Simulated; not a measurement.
**Single-point calculation of Fe4Pt4F (part 1 of 2)**

The run: single-point calculation of Fe4Pt4F (slab, 9 atoms in the cell). Method and program: DFT, PBEsol, plane waves, PAW, spin-polarised.

The structure derives from an entry of the Crystallography Open Database. Figures and captions count atoms from 1; the log counts them from 0 in places.

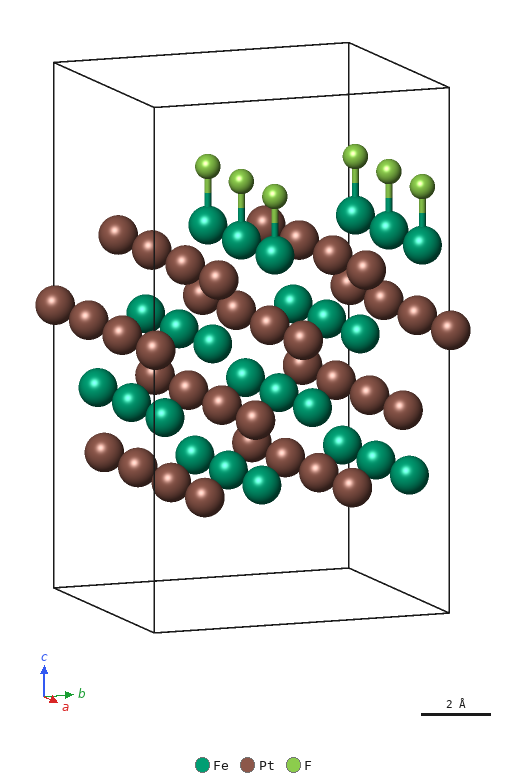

*The structure as given in the input (ball-and-stick view of the 3 × 2 repeat of the cell, with the vacuum cut short, seen slightly off an axis). An atom can appear more than once, as a periodic image.*

Input file:
```yaml
crystal:
  lattice:
    - [2.6867994532, 0.0, 0.0]
    - [0.0, 4.5866137225, 0.0]
    - [0.0, 0.0, 25.5326447564]
  atoms:
    - { symbol: Fe, position: [0.5, 0.8431517123, 0.3329071501], spin: 3.32 }
    - { symbol: Pt, position: [0.0, 0.3431517123, 0.3329071501], spin: 0.36 }
    - { symbol: Fe, position: [0.5, 0.1863034246, 0.4181920187], spin: 3.19 }
    - { symbol: Pt, position: [0.0, 0.6863034246, 0.4181920187], spin: 0.41 }
    - { symbol: Fe, position: [0.5, 0.5098649008, 0.4994651457], spin: 3.2 }
    - { symbol: Pt, position: [0.0, 0.0098951738, 0.5065738992], spin: 0.42 }
    - { symbol: Fe, position: [0.5, 0.9311677049, 0.5969727322], spin: 3.32 }
    - { symbol: Pt, position: [0.0, 0.4371085871, 0.5825589606], spin: 0.37 }
    - { symbol: F, position: [0.5, 0.9307906688, 0.6644858126], spin: 1.0 }
basis:
  ecutwfc: 420
kpoints:
  mp_grid: { grid: [16, 9, 1] }
hamiltonian:
  xc: pbesol
scf:
  occupations: { method: gaussian, width: 0.1 }
  convergence: { dr2_threshold: 1.0e-09 }
output:
  forces: true
  eigenvalues: true
magnetization:
  spin_polarized: true
efield:
  axis: 3
  dipole_correction: true
  ramp_width: 0.04
```

Command:
```bash
dft run input.yaml --threads 2 --pin off --max-ram 5120MiB --backend cpu --events-out ev --progress --plain --runs-dir out
```

Output:
```
Engine: dft, x86_64-unknown-linux-gnu
Pseudopotentials: kind: paw
Pseudopotential: Fe, paw, valence charge 16, recommended cutoff 420 eV (normal), Fe.paw
Pseudopotential: Pt, paw, valence charge 18, recommended cutoff 420 eV (normal), Pt.paw
Pseudopotential: F, paw, valence charge 7, recommended cutoff 420 eV (normal), F.paw
Functional definition: PBEsol
  exchange = pbesol_x
  correlation = pbesol_c
Crystal: 9 atoms, lattice volume = 314.647 Å³
Basis set: ecut = 420 eV, 6191 PW (Γ), exchange–correlation on 36×64×360 points (8 copies of the dense FFT grid, shifted against one another)
Bands: 96, of which v1, the nominal top of the filled ones, is band 72 counted from 1 (71 counted from 0)
Symmetry: 2 space group operations
k-points: 45 of 144 (time reversal used)
Non-local potential: Fe, projectors of the file, l = 0: 3, l = 1: 2, l = 2: 3, l = 3: 1
Non-local potential: Pt, projectors of the file, l = 0: 3, l = 1: 2, l = 2: 2, l = 3: 1
Non-local potential: F, projectors of the file, l = 0: 2, l = 1: 2, l = 2: 1
PAW form: soft (Blöchl's): semilocal exchange-correlation on the pseudo side does not see the compensation charge
PAW frozen core: Fe, regenerated for the run's functional, and the local potential with it (the file was generated under x = pbe(κ = 0.804, μ = 0.2195149727645171), c = pbe(β = 0.06672455060314922))
PAW frozen core: Pt, regenerated for the run's functional, and the local potential with it (the file was generated under x = pbe(κ = 0.804, μ = 0.2195149727645171), c = pbe(β = 0.06672455060314922))
PAW frozen core: F, regenerated for the run's functional, and the local potential with it (the file was generated under x = pbe(κ = 0.804, μ = 0.2195149727645171), c = pbe(β = 0.06672455060314922))
PAW one-centre angular grid: Fe, 590 points (default); XC on 64 Gauss nodes
PAW one-centre angular grid: Pt, 590 points (default); XC on 64 Gauss nodes
PAW one-centre angular grid: F, 110 points (default); XC on 64 Gauss nodes
Initial density: superposition of atomic densities (neutral atoms: chi_scale 0, normalization atom)
Starting moments: Σ|m| = 15.59 μB on 9 of 9 sites
Initial wavefunctions: pseudopotential atomic-orbital guess
Functional: x = pbesol(κ = 0.804, μ = 0.12345679012345678), c = pbesol(β = 0.046)
SCF iter   1: F=—  HF=-68128.929372 eV  |F-HF|=—  |Δ(HF+E_count)|=         —  Δρ=4.02e-2 (↑2.39e-2 ↓4.02e-2)  dr2=1.09e1  dr2_m=1.06e0  M=13.817 μB ∫|m|=14.015 μB  β_m=1.00  ethr=3.10e-3  p=0.000 e·Å  D=5.89e-6 V/Å  ΔV_dip=-0.00 eV  dr2_dipole=2.54e-1  V_vac-E_F(+/−)=6.24/6.24 eV  ⟨swp⟩=8.7  Hψ=41289  notcnv=0  defer=302
Mixer restart at iter 1: flushing history
efield: sawtooth ramp at fractional position 0.9787 (placed from the atoms, in the widest stretch of the axis that holds none; the zero of the levels goes with the place), width 0.0400; the density the first Hamiltonian is built on has a dipole p = 0.000 e·Å; the dipole correction subtracts the counter field D = 5.89e-6 V/Å, which shifts the + side's vacuum level by -0.00 eV against the − side's; the planar-averaged density in the ramp window peaks in size at 8.5e-6 e/Å³
preconditioner: auto → LDOS  [metal: Δε(μ)=0.015 eV  Ē_g=8.988 eV  σ=0.100 eV  W_gap=0.08  n_scr=58 (ndim 8)  ℏωp=18.6 eV  f_vac=0.579  D(μ)=6.38/eV (n_scr^D=36)]
spin=Collinear: LDOS preconditioning applied to the charge; magnetization (m = ρ↑ − ρ↓) channel mixes plain (no charge-response kernel on spin).
SCF iter   2: F=—  HF=-68128.097399 eV  |F-HF|=—  |Δ(HF+E_count)|=   8.32e-1  Δρ=1.47e-2 (↑1.13e-2 ↓1.47e-2)  dr2=1.98e0  dr2_m=4.46e-2  M=13.785 μB ∫|m|=14.245 μB  β_m=0.37  ethr=3.10e-3  p=-0.037 e·Å  D=-2.10e-2 V/Å  ΔV_dip=0.54 eV  dr2_dipole=1.28e-1  V_vac-E_F(+/−)=6.48/5.94 eV  ⟨swp⟩=2.0  Hψ=14552  notcnv=0  defer=1075
density mixer auto → msr1: a metal under ldos (density of states about μ 1.77 of a free-electron gas's, 58 screened modes)
SCF iter   3: F=—  HF=-68129.003370 eV  |F-HF|=—  |Δ(HF+E_count)|=   9.06e-1  Δρ=8.48e-3 (↑8.48e-3 ↓6.43e-3)  dr2=2.39e-1  dr2_m=7.67e-2  M=13.767 μB ∫|m|=14.335 μB  β_m=0.51  ethr=1.39e-3  p=-0.092 e·Å  D=-5.30e-2 V/Å  ΔV_dip=1.35 eV  dr2_dipole=2.56e-2  V_vac-E_F(+/−)=6.97/5.62 eV  ⟨swp⟩=2.6  Hψ=14217  notcnv=0  defer=1092
SCF iter   4: F=—  HF=-68129.430268 eV  |F-HF|=—  |Δ(HF+E_count)|=   4.27e-1  Δρ=3.67e-3 (↑3.67e-3 ↓2.67e-3)  dr2=4.59e-2  dr2_m=1.57e-2  M=13.705 μB ∫|m|=14.245 μB  β_m=0.62  ethr=1.67e-4  p=-0.136 e·Å  D=-7.80e-2 V/Å  ΔV_dip=1.99 eV  dr2_dipole=1.04e-3  V_vac-E_F(+/−)=7.39/5.40 eV  ⟨swp⟩=2.0  Hψ=14275  notcnv=0  defer=1092
SCF iter   5: F=—  HF=-68129.501107 eV  |F-HF|=—  |Δ(HF+E_count)|=   7.08e-2  Δρ=1.80e-3 (↑1.80e-3 ↓9.30e-4)  dr2=8.29e-3  dr2_m=3.84e-3  M=13.652 μB ∫|m|=14.172 μB  β_m=0.75  ethr=3.21e-5  p=-0.160 e·Å  D=-9.18e-2 V/Å  ΔV_dip=2.34 eV  dr2_dipole=8.20e-5  V_vac-E_F(+/−)=7.62/5.28 eV  ⟨swp⟩=2.0  Hψ=15652  notcnv=0  defer=1089
SCF iter   6: F=—  HF=-68129.504855 eV  |F-HF|=—  |Δ(HF+E_count)|=   3.75e-3  Δρ=6.83e-4 (↑6.83e-4 ↓3.96e-4)  dr2=2.55e-3  dr2_m=2.87e-4  M=13.619 μB ∫|m|=14.146 μB  β_m=0.66  ethr=5.80e-6  p=-0.165 e·Å  D=-9.49e-2 V/Å  ΔV_dip=2.42 eV  dr2_dipole=2.82e-5  V_vac-E_F(+/−)=7.63/5.21 eV  ⟨swp⟩=3.1  Hψ=18127  notcnv=0  defer=1090
SCF iter   7: F=—  HF=-68129.504222 eV  |F-HF|=—  |Δ(HF+E_count)|=   6.32e-4  Δρ=1.60e-4 (↑1.31e-4 ↓1.60e-4)  dr2=3.46e-4  dr2_m=9.97e-6  M=13.614 μB ∫|m|=14.142 μB  β_m=0.63  ethr=1.79e-6  p=-0.168 e·Å  D=-9.67e-2 V/Å  ΔV_dip=2.47 eV  dr2_dipole=7.39e-5  V_vac-E_F(+/−)=7.65/5.18 eV  ⟨swp⟩=2.2  Hψ=14891  notcnv=0  defer=1090
SCF iter   8: F=—  HF=-68129.504200 eV  |F-HF|=—  |Δ(HF+E_count)|=   2.28e-5  Δρ=4.15e-5 (↑4.11e-5 ↓4.15e-5)  dr2=3.00e-5  dr2_m=1.01e-6  M=13.614 μB ∫|m|=14.143 μB  β_m=0.69  ethr=2.42e-7  p=-0.169 e·Å  D=-9.70e-2 V/Å  ΔV_dip=2.48 eV  dr2_dipole=3.02e-6  V_vac-E_F(+/−)=7.65/5.17 eV  ⟨swp⟩=2.1  Hψ=12135  notcnv=0  defer=1090
SCF iter   9: F=—  HF=-68129.504214 eV  |F-HF|=—  |Δ(HF+E_count)|=   1.42e-5  Δρ=1.81e-5 (↑1.41e-5 ↓1.81e-5)  dr2=5.64e-6  dr2_m=1.54e-7  M=13.615 μB ∫|m|=14.144 μB  β_m=0.70  ethr=2.10e-8  p=-0.169 e·Å  D=-9.73e-2 V/Å  ΔV_dip=2.48 eV  dr2_dipole=9.70e-7  V_vac-E_F(+/−)=7.65/5.16 eV  ⟨swp⟩=2.3  Hψ=13044  notcnv=0  defer=1090
SCF iter  10: F=—  HF=-68129.504216 eV  |F-HF|=—  |Δ(HF+E_count)|=   1.85e-6  Δρ=9.39e-6 (↑9.39e-6 ↓7.94e-6)  dr2=1.90e-6  dr2_m=4.38e-8  M=13.615 μB ∫|m|=14.144 μB  β_m=0.71  ethr=3.94e-9  p=-0.169 e·Å  D=-9.74e-2 V/Å  ΔV_dip=2.49 eV  dr2_dipole=3.46e-7  V_vac-E_F(+/−)=7.65/5.16 eV  ⟨swp⟩=2.7  Hψ=15201  notcnv=0  defer=1090
SCF iter  11: F=—  HF=-68129.504216 eV  |F-HF|=—  |Δ(HF+E_count)|=   1.75e-9  Δρ=5.10e-6 (↑2.67e-6 ↓5.10e-6)  dr2=2.10e-7  dr2_m=1.36e-8  M=13.615 μB ∫|m|=14.144 μB  β_m=0.71  ethr=1.33e-9  p=-0.170 e·Å  D=-9.75e-2 V/Å  ΔV_dip=2.49 eV  dr2_dipole=1.66e-9  V_vac-E_F(+/−)=7.65/5.16 eV  ⟨swp⟩=2.4  Hψ=12829  notcnv=0  defer=1090
SCF iter  12: F=—  HF=-68129.504216 eV  |F-HF|=—  |Δ(HF+E_count)|=   1.37e-7  Δρ=2.00e-6 (↑2.00e-6 ↓1.52e-6)  dr2=2.73e-8  dr2_m=3.36e-9  M=13.615 μB ∫|m|=14.144 μB  β_m=0.69  ethr=1.47e-10  p=-0.170 e·Å  D=-9.76e-2 V/Å  ΔV_dip=2.49 eV  dr2_dipole=4.53e-10  V_vac-E_F(+/−)=7.65/5.16 eV  ⟨swp⟩=2.2  Hψ=13299  notcnv=0  defer=1090
SCF iter  13: F=—  HF=-68129.504216 eV  |F-HF|=—  |Δ(HF+E_count)|=   7.31e-8  Δρ=7.73e-7 (↑7.73e-7 ↓7.01e-7)  dr2=4.07e-9  dr2_m=7.16e-10  M=13.615 μB ∫|m|=14.144 μB  β_m=0.65  ethr=1.91e-11  p=-0.170 e·Å  D=-9.76e-2 V/Å  ΔV_dip=2.49 eV  dr2_dipole=4.76e-12  V_vac-E_F(+/−)=7.65/5.16 eV  ⟨swp⟩=2.8  Hψ=15815  notcnv=0  defer=1090
SCF iter  14: F=—  HF=-68129.504216 eV  |F-HF|=—  |Δ(HF+E_count)|=   1.11e-8  Δρ=3.27e-7 (↑3.27e-7 ↓2.61e-7)  dr2=3.89e-10  dr2_m=1.73e-10  M=13.615 μB ∫|m|=14.144 μB  β_m=0.72  ethr=2.85e-12  p=-0.170 e·Å  D=-9.76e-2 V/Å  ΔV_dip=2.49 eV  dr2_dipole=9.91e-12  V_vac-E_F(+/−)=7.65/5.16 eV  ⟨swp⟩=2.4  Hψ=13499  notcnv=0  defer=1090
iter 15 met the thresholds in force, and the SCF goes on: an eigenvalue changes by 0.10 meV, over its tolerance of 0.05 meV (output.eigenvalues, Limitations)
SCF iter  15: F=-68129.504216 eV  HF=-68129.504216 eV  |F-HF|=5.82e-10  |Δ(HF+E_count)|=  9.31e-10  Δρ=1.10e-7 (↑9.91e-8 ↓1.10e-7)  dr2=1.30e-10  dr2_m=1.60e-11  M=13.614 μB ∫|m|=14.144 μB  β_m=0.74  ethr=1.00e-12  p=-0.170 e·Å  D=-9.76e-2 V/Å  ΔV_dip=2.49 eV  dr2_dipole=3.89e-12  V_vac-E_F(+/−)=7.65/5.16 eV  ⟨swp⟩=16.8  Hψ=51446  notcnv=0
iter 16 met the thresholds in force, and the SCF goes on: an eigenvalue changes by 0.0530 meV, over its tolerance of 0.0526 meV (output.eigenvalues, Limitations)
SCF iter  16: F=-68129.504216 eV  HF=-68129.504216 eV  |F-HF|=5.82e-11  |Δ(HF+E_count)|=  7.13e-10  Δρ=6.18e-8 (↑6.18e-8 ↓5.41e-8)  dr2=5.07e-11  dr2_m=1.13e-12  M=13.615 μB ∫|m|=14.144 μB  β_m=1.00  ethr=1.00e-12  p=-0.170 e·Å  D=-9.76e-2 V/Å  ΔV_dip=2.49 eV  dr2_dipole=4.77e-12  V_vac-E_F(+/−)=7.65/5.16 eV  ⟨swp⟩=4.7  Hψ=28387  notcnv=0
Mixer restart at iter 16: flushing history
SCF iter  17: F=-68129.504216 eV  HF=-68129.504216 eV  |F-HF|=8.59e-10  |Δ(HF+E_count)|=  1.31e-10  Δρ=2.64e-7 (↑8.60e-8 ↓2.64e-7)  dr2=1.01e-9  dr2_m=3.07e-11  M=13.615 μB ∫|m|=14.144 μB  β_m=1.00  ethr=1.00e-12  p=-0.170 e·Å  D=-9.76e-2 V/Å  ΔV_dip=2.49 eV  dr2_dipole=2.46e-12  V_vac-E_F(+/−)=7.65/5.16 eV  ⟨swp⟩=1.0  Hψ=8641  notcnv=0  κ⁻¹=1.0e0(r=1)
SCF iter  18: F=-68129.504216 eV  HF=-68129.504216 eV  |F-HF|=2.27e-9  |Δ(HF+E_count)|=  1.16e-10  Δρ=1.08e-7 (↑6.34e-8 ↓1.08e-7)  dr2=1.65e-9  dr2_m=3.52e-12  M=13.615 μB ∫|m|=14.144 μB  β_m=1.00  ethr=1.00e-12  p=-0.170 e·Å  D=-9.76e-2 V/Å  ΔV_dip=2.49 eV  dr2_dipole=7.61e-10  V_vac-E_F(+/−)=7.65/5.16 eV  ⟨swp⟩=1.0  Hψ=8640  notcnv=0  κ⁻¹=5.1e-2(r=2)
SCF iter  19: F=-68129.504216 eV  HF=-68129.504216 eV  |F-HF|=3.78e-10  |Δ(HF+E_count)|=  1.46e-11  Δρ=5.51e-8 (↑4.55e-8 ↓5.51e-8)  dr2=4.29e-10  dr2_m=1.34e-12  M=13.614 μB ∫|m|=14.144 μB  β_m=1.00  ethr=1.00e-12  p=-0.170 e·Å  D=-9.76e-2 V/Å  ΔV_dip=2.49 eV  dr2_dipole=1.09e-10  V_vac-E_F(+/−)=7.65/5.16 eV  ⟨swp⟩=1.0  Hψ=8641  notcnv=0  κ⁻¹=7.1e-3(r=3)
SCF iter  20: F=-68129.504216 eV  HF=-68129.504216 eV  |F-HF|=7.28e-11  |Δ(HF+E_count)|=  2.91e-11  Δρ=5.14e-8 (↑2.12e-8 ↓5.14e-8)  dr2=3.08e-11  dr2_m=1.08e-12  M=13.615 μB ∫|m|=14.144 μB  ethr=1.00e-12  p=-0.170 e·Å  D=-9.76e-2 V/Å  ΔV_dip=2.49 eV  dr2_dipole=1.53e-12  V_vac-E_F(+/−)=7.65/5.16 eV  ⟨swp⟩=3.7  Hψ=25849  notcnv=0
SCF 1 converged in 20 iterations: F = -68129.504216 eV  dr2 = 3.08e-11
  greatest PAW one-centre occupation: 1.003 electrons in one spin orbital (limit 2), on the Fe atom at site 0 (counted from 0), in its partial waves of l = 1
```

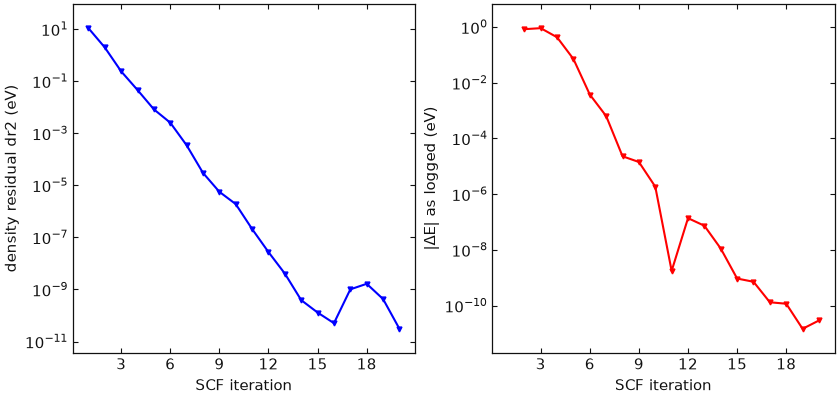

*Convergence of the self-consistent field: density residual dr2 and size of the energy change against the SCF iteration.*

The residual comes down, with one marked jump up, by a factor of about 20, at step 17.

Time and hardware: the run behind this (9 atoms in its input) took 2.5 min of wall time on 2 threads of Intel Xeon 6975P-C (Granite Rapids), with a peak memory of 2 GiB. The host was shared, so the time is rough. The program was a development build.
